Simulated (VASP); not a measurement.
# How the atoms sit in MgO

MgO (space group Fm3̄m, No. 225), a = 4.146 Å. Cell and atoms were relaxed with LDA in VASP.

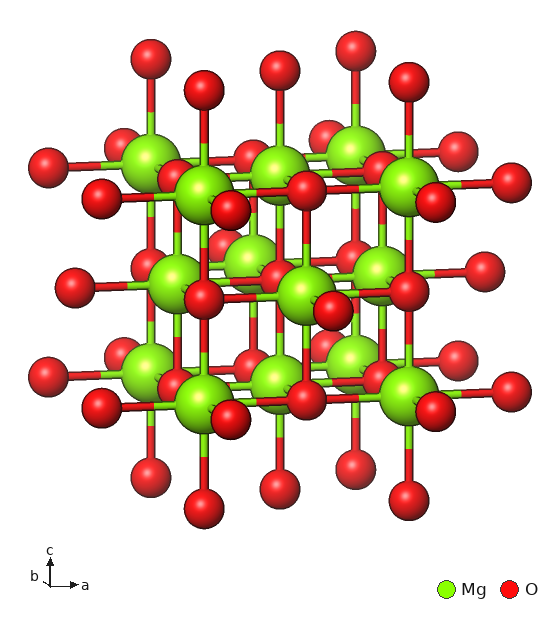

Atoms beyond the cell are drawn where they complete the neighbours of those inside.

**How many O atoms surround each Mg, and how are they arranged?** Six O, at the corners of a regular octahedron, 2.07 Å away.

**And seen from O: to which atoms is it bound?** To six Mg.

**Which formula do these two numbers give?** Each Mg has 6 bonds to O and each O has 6 to Mg, so there is 6/6 = 1 O for each Mg: MgO.

Run time: 6 s on 4 MPI ranks of Intel Xeon Platinum 8375C at 2.90GHz (Ice Lake), shared host (VASP, cell relaxation, LDA, MgO, 2 atoms, k-mesh 12×12×12, cutoff 520 eV).
